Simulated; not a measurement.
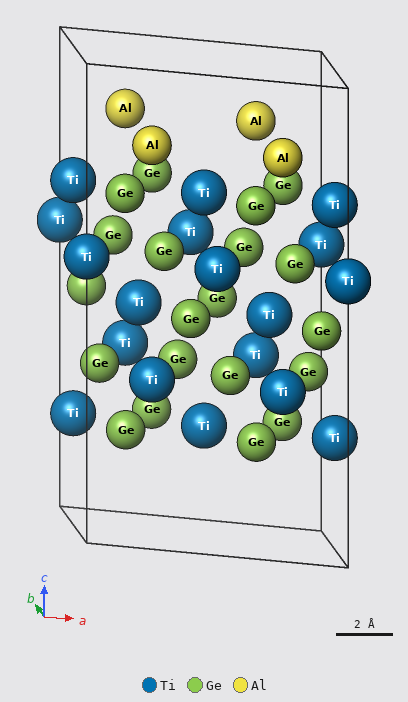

**Figure 1.** The structure as given in the input (spheres-only view of the 2 × 1 repeat of the cell, with the vacuum cut short, seen slightly off an axis).

# Run report: Ti5AlGe10, single-point calculation

Ti5AlGe10 (slab, 16 atoms in the cell), computed with DFT, PBE, dispersion d3bj, plane waves, PAW, no spin polarisation.

The structure derives from an entry of the Crystallography Open Database. Figures and captions count atoms from 1; the log counts them from 0 in places.

**Input**
```yaml
crystal:
  lattice:
    - [4.9859614387, 0.0, 0.0]
    - [-2.4929807194, 4.2549603224, 0.0]
    - [0.0, 0.0, 27.7370988858]
  atoms:
    - { symbol: Ti, position: [0.0, 0.5, 0.3064487759] }
    - { symbol: Ge, position: [0.6681323723, 0.8362647447, 0.3064487759] }
    - { symbol: Ge, position: [0.3318676277, 0.1637352553, 0.3064487759] }
    - { symbol: Ti, position: [0.5, 0.0, 0.3851979894] }
    - { symbol: Ge, position: [0.8318676277, 0.6637352553, 0.3851979894] }
    - { symbol: Ge, position: [0.1681323723, 0.3362647447, 0.3851979894] }
    - { symbol: Ti, position: [0.5000152708, 0.4999271345, 0.4644659349] }
    - { symbol: Ge, position: [0.1697722048, 0.8348733171, 0.4650007395] }
    - { symbol: Ge, position: [0.8302132271, 0.1649235826, 0.4650025697] }
    - { symbol: Ti, position: [-2.21074e-05, -0.0001621274, 0.5430606288] }
    - { symbol: Ge, position: [0.338048862, 0.6674023281, 0.5447107826] }
    - { symbol: Ge, position: [0.661839031, 0.3322994126, 0.5447022559] }
    - { symbol: Ti, position: [-0.0001321011, 0.4995164764, 0.6214433396] }
    - { symbol: Ge, position: [0.6722312432, 0.8338395099, 0.6257559506] }
    - { symbol: Ge, position: [0.3276968066, 0.165490021, 0.6257386028] }
    - { symbol: Al, position: [0.4994982079, 0.9993965636, 0.7017594296] }
basis:
  ecutwfc: 420
kpoints:
  mp_grid: { grid: [7, 7, 1] }
hamiltonian:
  xc: pbe
  dispersion: d3bj
scf:
  occupations: { method: gaussian, width: 0.1 }
  n_extra_bands: 4
output:
  forces: true
  eigenvalues: true
efield:
  axis: 3
  dipole_correction: true
  ramp_width: 0.04
```

Run as:
```bash
dft run input.yaml --threads 2 --pin off --max-ram 5120MiB --backend cpu --events-out ev --progress --plain --runs-dir out
```

**Output**
```
scf.n_extra_bands = 4 over 102 filled bands (N_el = 203.0): the run solves 106 bands
Engine: dft, x86_64-unknown-linux-gnu
Pseudopotentials: kind: paw
Pseudopotential: Ti, paw, valence charge 12, recommended cutoff 420 eV (normal), Ti.paw
Pseudopotential: Ge, paw, valence charge 14, recommended cutoff 420 eV (normal), Ge.paw
Pseudopotential: Al, paw, valence charge 3, recommended cutoff 420 eV (normal), Al.paw
Functional definition: PBE
  parameter kappa = 0.804
  parameter beta = 0.06672455060314922
  exchange = pbe_x(kappa = kappa, mu = beta*pi^2/3)
  correlation = pbe_c(beta = beta)
Crystal: 16 atoms, lattice volume = 588.444 Å³
Basis set: ecut = 420 eV, 11515 PW (Γ), exchange–correlation on 72×72×384 points (8 copies of the dense FFT grid, shifted against one another)
Bands: 106, of which v1, the nominal top of the filled ones, is band 102 counted from 1 (101 counted from 0)
Symmetry: 1 space group operations
Space group: P1 (ITA 1), of the structure as read, at distance tolerance 8.4e-5 Å
k-points: 25 of 49 (time reversal used)
Non-local potential: Ti, projectors of the file, l = 0: 3, l = 1: 2, l = 2: 3, l = 3: 1
Non-local potential: Ge, projectors of the file, l = 0: 2, l = 1: 2, l = 2: 3, l = 3: 1
Non-local potential: Al, projectors of the file, l = 0: 2, l = 1: 2, l = 2: 1
PAW form: soft (Blöchl's): semilocal exchange-correlation on the pseudo side does not see the compensation charge
PAW one-centre angular grid: Ti, 590 points (default); XC on 64 Gauss nodes
PAW one-centre angular grid: Ge, 590 points (default); XC on 64 Gauss nodes
PAW one-centre angular grid: Al, 110 points (default); XC on 64 Gauss nodes
Initial density: superposition of atomic densities (neutral atoms: chi_scale 0, normalization atom), corrected by the library's trained network
Initial wavefunctions: pseudopotential atomic-orbital guess
Functional: x = pbe(κ = 0.804, μ = 0.2195149727645171), c = pbe(β = 0.06672455060314922)
SCF iter   1: F=—  HF=-55993.597125 eV  |F-HF|=—  |Δ(HF+E_count)|=         —  Δρ=6.97e-3  dr2=2.44e0  ethr=1.77e-3  p=-0.068 e·Å  D=-2.09e-2 V/Å  ΔV_dip=0.58 eV  dr2_dipole=5.07e-1  V_vac-E_F(+/−)=4.71/4.13 eV  ⟨swp⟩=7.0  Hψ=11010  notcnv=0
efield: sawtooth ramp at fractional position 0.9841 (placed from the atoms, in the widest stretch of the axis that holds none; the zero of the levels goes with the place), width 0.0400; the density the first Hamiltonian is built on has a dipole p = -0.068 e·Å; the dipole correction subtracts the counter field D = -2.09e-2 V/Å, which shifts the + side's vacuum level by +0.58 eV against the − side's; the planar-averaged density in the ramp window peaks in size at 1.6e-5 e/Å³
preconditioner: auto → LDOS  [metal: Δε(μ)=0.007 eV  Ē_g=16.997 eV  σ=0.100 eV  W_gap=0.04  n_scr=110 (ndim 8)  ℏωp=19.5 eV  f_vac=0.508  D(μ)=11.19/eV (n_scr^D=78)  β→1.0]
SCF iter   2: F=—  HF=-55993.545766 eV  |F-HF|=—  |Δ(HF+E_count)|=   5.14e-2  Δρ=2.01e-3  dr2=7.62e-2  ethr=1.20e-3  p=-0.064 e·Å  D=-1.96e-2 V/Å  ΔV_dip=0.54 eV  dr2_dipole=1.76e-2  V_vac-E_F(+/−)=4.39/3.85 eV  ⟨swp⟩=1.9  Hψ=3455  notcnv=0
SCF iter   3: F=—  HF=-55993.541651 eV  |F-HF|=—  |Δ(HF+E_count)|=   4.11e-3  Δρ=7.06e-4  dr2=9.42e-3  ethr=3.75e-5  p=-0.075 e·Å  D=-2.30e-2 V/Å  ΔV_dip=0.64 eV  dr2_dipole=4.78e-4  V_vac-E_F(+/−)=4.45/3.81 eV  ⟨swp⟩=2.5  Hψ=4783  notcnv=0
SCF iter   4: F=—  HF=-55993.540678 eV  |F-HF|=—  |Δ(HF+E_count)|=   9.73e-4  Δρ=1.73e-4  dr2=3.90e-4  ethr=4.64e-6  p=-0.074 e·Å  D=-2.27e-2 V/Å  ΔV_dip=0.63 eV  dr2_dipole=3.08e-7  V_vac-E_F(+/−)=4.43/3.80 eV  ⟨swp⟩=3.0  Hψ=5310  notcnv=0
SCF iter   5: F=—  HF=-55993.540672 eV  |F-HF|=—  |Δ(HF+E_count)|=   5.63e-6  Δρ=5.84e-5  dr2=3.84e-5  ethr=1.92e-7  p=-0.075 e·Å  D=-2.29e-2 V/Å  ΔV_dip=0.64 eV  dr2_dipole=1.20e-6  V_vac-E_F(+/−)=4.43/3.80 eV  ⟨swp⟩=3.0  Hψ=5434  notcnv=0
SCF iter   6: F=—  HF=-55993.540805 eV  |F-HF|=—  |Δ(HF+E_count)|=   1.33e-4  Δρ=2.24e-5  dr2=7.10e-6  ethr=1.89e-8  p=-0.075 e·Å  D=-2.30e-2 V/Å  ΔV_dip=0.64 eV  dr2_dipole=1.26e-7  V_vac-E_F(+/−)=4.43/3.79 eV  ⟨swp⟩=2.4  Hψ=5036  notcnv=0
SCF iter   7: F=—  HF=-55993.540806 eV  |F-HF|=—  |Δ(HF+E_count)|=   2.84e-7  Δρ=7.00e-6  dr2=5.73e-7  ethr=3.50e-9  p=-0.075 e·Å  D=-2.30e-2 V/Å  ΔV_dip=0.64 eV  dr2_dipole=1.69e-8  V_vac-E_F(+/−)=4.43/3.79 eV  ⟨swp⟩=2.2  Hψ=4665  notcnv=0
SCF iter   8: F=-55993.540806 eV  HF=-55993.540806 eV  |F-HF|=3.64e-8  |Δ(HF+E_count)|=   6.88e-8  Δρ=2.40e-6  dr2=6.62e-8  ethr=4.93e-11  p=-0.075 e·Å  D=-2.30e-2 V/Å  ΔV_dip=0.64 eV  dr2_dipole=2.59e-9  V_vac-E_F(+/−)=4.43/3.79 eV  ⟨swp⟩=9.0  Hψ=12087  notcnv=0
WARN: dispersion: an atom stands within reach of a switch of its C6 between two reference coordination numbers of its element: through that C6 alone, e_disp changes by 0.025 eV or more while the distances to its neighbours run over a stretch of 0.05 Å that contains this geometry (sites counted from 0 in the run's list of atoms or, in a supercell that it derives, in that cell's: here a list of 16) — site 15 (Al): coordination number 2.488 (about 2.34 to 2.64 with every neighbour 0.05 Å farther or nearer), switch near 2.423 between the references 2.915 (weight 0.62) and 1.931 (weight 0.38), e_disp changing by some 0.03 eV. This is how the published method behaves, and the energy and the forces stay consistent. Where you compare this geometry's total energy with another's, compare their components.e_disp too, and, where the geometries are yours to choose, keep both on one side of the switch, which a site's coordination number tells: a relaxation that ends in reach of it can search the other side under relax.adjacent_minimum: search, except where no move that the cell, the constraints and the symmetry allow carries the atom there
SCF 1 converged in 8 iterations: F = -55993.540806 eV  dr2 = 6.62e-8
  greatest PAW one-centre occupation: 0.999 electrons in one spin orbital (limit 2), on the Ti atom at site 3 (counted from 0), in its partial waves of l = 0
SCF converged after 8 iterations
Free energy (F): -55993.540806 eV
Harris-Foulkes:  -55993.540806 eV  (|F-HF|=3.64e-8)
Internal energy: -55993.481726 eV  (E = F + TS)
E sigma→0 (E₀):  -55993.511266 eV
Entropy (-TS):   -0.059080 eV (-3.692 meV/atom)
Fermi energy:    3.579575 eV
Dipole field:    D = -0.022920 V/Å  (p = -0.074535 e·Å, saw-weighted, corrected)
Work function:   Φ+ = 4.4308 eV   Φ− = 3.7950 eV
Levels:          The Fermi level and band energies are counted from a zero that moves with the ramp; work functions are not
--- Per-component energies (eV) ---
  E_band       = -3540.741171
  E_kinetic    = 2505.774886
  E_local      = -315386.515213  (includes V_loc(G=0)·N_el)
  E_nonlocal   = 4232.826503
  E_hartree    = 155188.895072
  E_xc         = -1288.907940
  E_vxc        = -1293.039392  (∫ρ·V_xc dr)
  E_paw        = -25896.891307  (= ΣΔE_a)
  E_vpaw       = -3973.063579  (= ΣTr[D̂ρ^β])
  E_aug_tail   = 0.003460  (compensation charges beyond the density's cutoff)
  E_efield     = 0.000854  (sawtooth field / dipole correction)
  E_vefield    = -4.589325  (∫n·V_field dr)
  E_ewald      = 124657.625267
  E_disp       = -6.293309  (pairwise vdW)
  E_smearing   = -0.059080  (= −TS)
  E_closure    = -0.000000  (closes the sum)
  Σ components = -55993.540806   (vs F -55993.540806, Δ=0.00e0)
--- Forces (eV/Å), atoms counted from 1 ---
  atom   1  Ti     0.00020688    -0.00012463     0.53400840
  atom   2  Ge    -0.01235971    -0.12488794    -0.53796921
  atom   3  Ge     0.01228603     0.12485254    -0.53809638
  atom   4  Ti     0.00029758    -0.00018593     0.61149732
  atom   5  Ge    -0.09006761    -0.00030555    -0.03478168
  atom   6  Ge     0.09036490    -0.00018407    -0.03457156
  atom   7  Ti    -0.00031442    -0.00128147    -0.00272681
  atom   8  Ge     0.00433618    -0.00037814     0.00186775
  atom   9  Ge    -0.00435741     0.00071306     0.00190904
  atom  10  Ti    -0.00189506     0.00020854     0.00018336
  atom  11  Ge     0.00091931    -0.00159496     0.00065395
  atom  12  Ge     0.00059806     0.00092362     0.00014831
  atom  13  Ti    -0.00080519     0.00310572    -0.00173132
  atom  14  Ge    -0.00054432    -0.00075217    -0.00027194
  atom  15  Ge    -0.00033711     0.00009403    -0.00070095
  atom  16  Al     0.00167190    -0.00020268     0.00043833
  max |Σ_I F_I| component: 1.43e-4 eV/Å
--- Band table (eV; the first three rows and the last of 25) ---
  k-point 0: bands = ["-53.6340", "-53.3832", "-53.1426", "-53.1388", "-53.1263", "-30.0611", "-29.8912", "-29.8203", "-29.7710", "-29.6457", "-29.5927", "-29.4762", "-29.4704", "-29.4670", "-29.4563", "-29.4481", "-29.4312", "-29.4162", "-29.4056", "-29.4032", "-20.9380", "-20.9163", "-20.8992", "-20.8747", "-20.8688", "-20.8647", "-20.8403", "-20.8353", "-20.8333", "-20.8264", "-20.8202", "-20.8162", "-20.8022", "-20.7967", "-20.7952", "-20.7888", "-20.7732", "-20.7707", "-20.7704", "-20.7677", "-20.7647", "-20.7594", "-20.7579", "-20.7533", "-20.7504", "-20.7398", "-20.7378", "-20.7366", "-20.7309", "-20.7216", "-20.7175", "-20.7126", "-20.7098", "-20.7051", "-20.7046", "-20.6992", "-20.6919", "-20.6816", "-20.6662", "-20.6638", "-20.6548", "-20.6537", "-20.6374", "-20.6300", "-20.6157", "-20.6057", "-20.6035", "-20.5855", "-20.5782", "-20.5678", "-9.1491", "-8.4150", "-7.3347", "-5.9871", "-4.6629", "-3.2368", "-2.8264", "-2.2619", "-1.6601", "-1.6294", "-1.3808", "-1.2469", "-0.9790", "-0.8593", "-0.5847", "-0.3026", "0.1925", "0.4051", "0.7209", "1.0429", "1.5311", "1.8121", "1.8438", "1.9088", "1.9953", "2.2137", "2.2357", "2.3918", "2.4623", "2.5837", "2.8243", "3.4313", "3.5233", "3.6055", "4.2166", "4.2288"]
  k-point 1: bands = ["-53.6340", "-53.3832", "-53.1422", "-53.1388", "-53.1268", "-30.0613", "-29.8913", "-29.8207", "-29.7713", "-29.6459", "-29.5932", "-29.4788", "-29.4720", "-29.4672", "-29.4578", "-29.4452", "-29.4310", "-29.4181", "-29.4039", "-29.4006", "-20.9366", "-20.9156", "-20.9024", "-20.8771", "-20.8730", "-20.8613", "-20.8433", "-20.8409", "-20.8328", "-20.8300", "-20.8178", "-20.8135", "-20.8031", "-20.7972", "-20.7914", "-20.7860", "-20.7767", "-20.7725", "-20.7710", "-20.7676", "-20.7648", "-20.7605", "-20.7593", "-20.7569", "-20.7496", "-20.7384", "-20.7360", "-20.7356", "-20.7296", "-20.7201", "-20.7154", "-20.7130", "-20.7126", "-20.7036", "-20.7023", "-20.6959", "-20.6913", "-20.6818", "-20.6672", "-20.6656", "-20.6563", "-20.6539", "-20.6409", "-20.6266", "-20.6178", "-20.6041", "-20.5981", "-20.5848", "-20.5773", "-20.5682", "-8.9853", "-8.2558", "-7.1849", "-5.8598", "-4.7084", "-3.9188", "-3.6338", "-2.9785", "-2.3030", "-1.7970", "-1.3551", "-0.6348", "-0.4162", "-0.3386", "-0.2842", "-0.0455", "0.2297", "0.4893", "0.7547", "1.0519", "1.4074", "1.7457", "1.9016", "2.0478", "2.0906", "2.1817", "2.4176", "2.4330", "2.6658", "2.7268", "2.8560", "3.3082", "3.5315", "3.6431", "3.9281", "4.0291"]
  k-point 2: bands = ["-53.6339", "-53.3832", "-53.1410", "-53.1386", "-53.1281", "-30.0617", "-29.8915", "-29.8214", "-29.7720", "-29.6463", "-29.5943", "-29.4824", "-29.4771", "-29.4664", "-29.4602", "-29.4413", "-29.4309", "-29.4192", "-29.4042", "-29.3935", "-20.9332", "-20.9157", "-20.9080", "-20.8874", "-20.8708", "-20.8604", "-20.8515", "-20.8491", "-20.8350", "-20.8323", "-20.8146", "-20.8103", "-20.8047", "-20.7975", "-20.7897", "-20.7848", "-20.7787", "-20.7759", "-20.7733", "-20.7672", "-20.7668", "-20.7618", "-20.7597", "-20.7558", "-20.7505", "-20.7380", "-20.7345", "-20.7324", "-20.7251", "-20.7199", "-20.7171", "-20.7149", "-20.7054", "-20.7012", "-20.6987", "-20.6946", "-20.6900", "-20.6825", "-20.6689", "-20.6645", "-20.6601", "-20.6569", "-20.6415", "-20.6250", "-20.6180", "-20.6004", "-20.5932", "-20.5820", "-20.5741", "-20.5685", "-8.5039", "-7.7895", "-6.7514", "-5.5772", "-5.5606", "-4.7607", "-4.2124", "-3.8319", "-3.1628", "-2.4481", "-1.2003", "-0.6149", "-0.4892", "-0.2959", "-0.2153", "0.4425", "0.4476", "0.9035", "1.0441", "1.1427", "1.4569", "1.7143", "1.9681", "2.3061", "2.3297", "2.5308", "2.5723", "2.7148", "2.8487", "3.0432", "3.2193", "3.3491", "3.6756", "3.7628", "3.8302", "3.9490"]
  k-point 24: bands = ["-53.6339", "-53.3832", "-53.1417", "-53.1384", "-53.1275", "-30.0616", "-29.8919", "-29.8215", "-29.7712", "-29.6469", "-29.5937", "-29.4800", "-29.4753", "-29.4696", "-29.4595", "-29.4425", "-29.4313", "-29.4178", "-29.4061", "-29.3957", "-20.9278", "-20.9174", "-20.9142", "-20.9015", "-20.8711", "-20.8650", "-20.8542", "-20.8427", "-20.8371", "-20.8239", "-20.8199", "-20.8155", "-20.8042", "-20.7996", "-20.7930", "-20.7871", "-20.7829", "-20.7768", "-20.7705", "-20.7679", "-20.7641", "-20.7593", "-20.7554", "-20.7536", "-20.7463", "-20.7394", "-20.7380", "-20.7304", "-20.7254", "-20.7228", "-20.7159", "-20.7112", "-20.7034", "-20.7004", "-20.6987", "-20.6913", "-20.6902", "-20.6875", "-20.6717", "-20.6661", "-20.6552", "-20.6545", "-20.6366", "-20.6232", "-20.6187", "-20.6011", "-20.5964", "-20.5860", "-20.5692", "-20.5599", "-8.1211", "-7.5030", "-6.6572", "-5.8203", "-5.1262", "-4.7604", "-4.5453", "-4.3884", "-3.9124", "-3.3951", "-1.3601", "-0.9477", "-0.5264", "-0.3337", "-0.0569", "0.2916", "0.7765", "1.0489", "1.2468", "1.5445", "1.6670", "1.9947", "2.0513", "2.3196", "2.3888", "2.4610", "2.6878", "2.9093", "3.1141", "3.3041", "3.4081", "3.7643", "3.8153", "3.8719", "4.1582", "4.4568"]
```

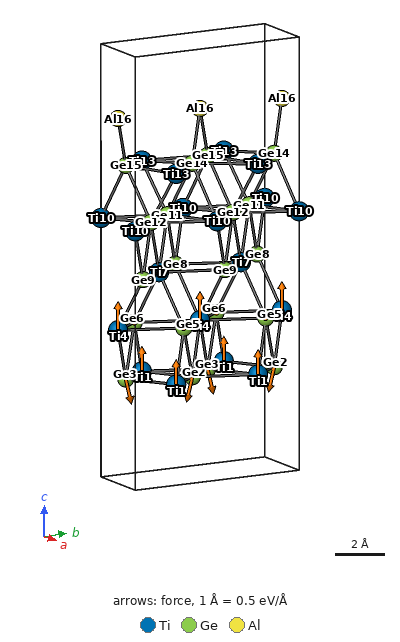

**Figure 2.** Forces on the atoms as orange arrows (ball-and-stick view of the 1 × 2 repeat of the cell, with the vacuum cut short, seen slightly off an axis; atoms are numbered from 1 in the order of the input); the smallest are left out. The largest act on Ti4 (0.61 eV/Å); Ge2, Ge3 (0.55 eV/Å); Ti1 (0.53 eV/Å). The geometry is not a stationary point of this energy.

**Results in brief**

| quantity | value |
| --- | --- |
| outcome | converged |
| electrons treated | 203 |
| free energy | −55993.5408 eV |
| Fermi energy | 3.580 eV |
| gap on the k-point mesh | none (metallic) |
| largest force (length of the vector) | 0.611 eV/Å |
| hardware | 2 threads of Intel Xeon @ 2.50GHz (Skylake/Cascade Lake), 192 GiB of memory available, shared host |
| wall time | 1.8 min (CPU time 3.5 min) |
| peak memory | 1.8 GiB |

**Remarks**

Settings chosen away from the usual ones: scf.n_extra_bands set to 4.
